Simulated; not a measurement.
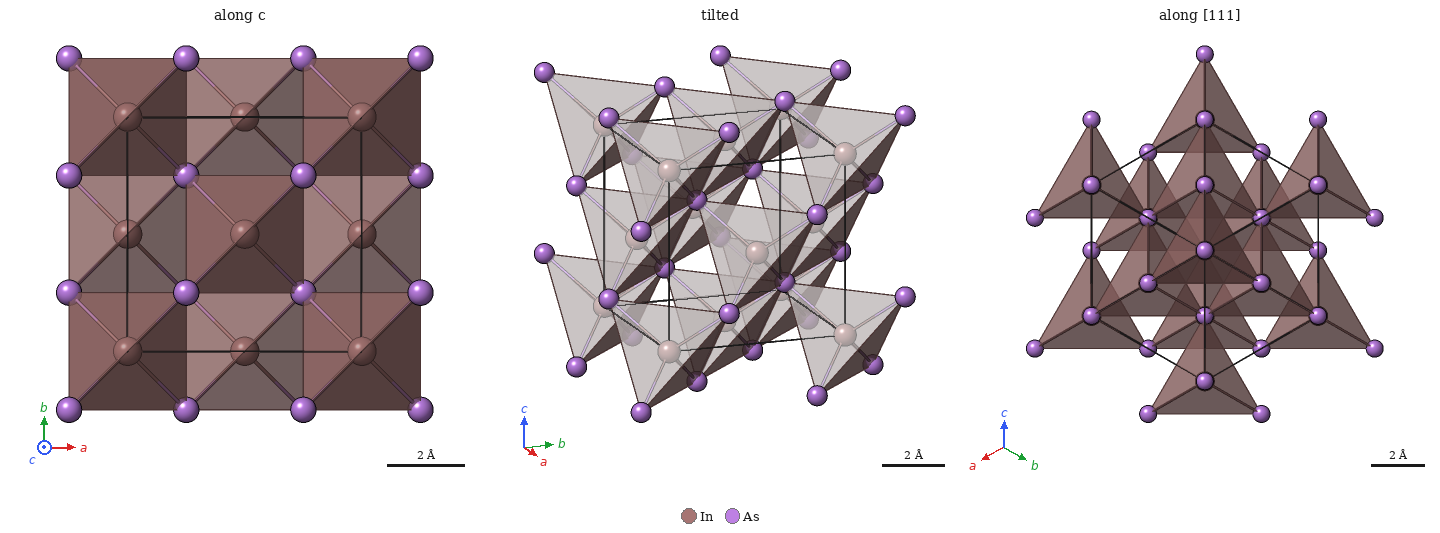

Crystal structure, polyhedral style, seen along the c axis, slightly off an axis and along [111]. Thin lines show the conventional unit cell, with boundary atoms drawn in all their periodic places. Some atoms of the next cells are drawn as well.

Characterise what is shown.

Formula: InAs. The structure has F-43m (No. 216) symmetry and a face-centred cubic lattice. In terms of structure types, this is zinc blende (sphalerite type). Atoms per cell: 8 (4 In, 4 As). The polyhedra are InAs4 tetrahedra; they share corners. Each In atom has four As in a tetrahedral arrangement at about 2.6 Å around it. Each As atom has four In in a tetrahedral arrangement at about 2.6 Å around it. The bonds build a three-dimensional framework.

Starting structure: a structure as deposited in the Crystallography Open Database. Earlier steps of the study may have refined or changed the cell and positions. An electronic-structure calculation with the program was run on it.

Run time: the PBEsol single point behind this (2 atoms in its input) took 2.9 min of wall time on one thread of AMD EPYC 7R43 (Zen 3), with a peak memory of 1.3 GiB. The host was shared, and the program was a development build.
